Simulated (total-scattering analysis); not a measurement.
# Ripples in G(r) from a short Q range: glassy 95GeO₂–5Al₂O₃ (mol %)

Glassy 95GeO₂–5Al₂O₃ (mol %) at 300 K, in a periodic box of 602 atoms; classical molecular dynamics, Morse and Coulomb pair potential with partial charges (Pedone, Malavasi, Menziani, Cormack and Segre, J. Phys. Chem. B 110, 11780 (2006)). The density is 3.55 g/cm³. All curves are averages over 8.0 ps. How it was made: 602 atoms placed at random at 3.58 g/cm³, melted at 4000 K for 8 ps, cooled at 150 K/ps. So fast a quench leaves no time for crystals.

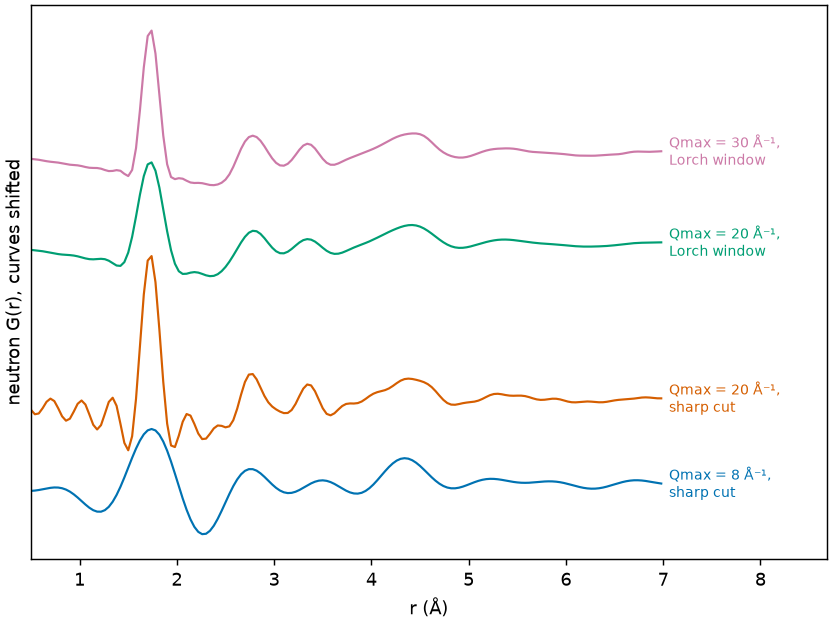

G(r) is the sine transform of Q(S(Q) − 1), and S(Q) is only known up to some Qmax. With a sharp cut and a larger Qmax narrow peaks get sharper: the one at 1.74 Å rises from 3.0 Å⁻² at 8 Å⁻¹ to 7.9 Å⁻² at 20 Å⁻¹. A sharp cut also leaves ripples where there are no pairs, well below the first peak at 1.73 Å. A Lorch window, which fades S(Q) − 1 out towards Qmax, takes most of them away and widens the peaks in return.

Unless a measurement is named, the values are calculated.

Cost of the run (LAMMPS, dynamics of 23947 steps in all, Al10Ge92O199, 602 atoms): 94 s of wall time on 1 thread of Arm Neoverse V1, shared host.
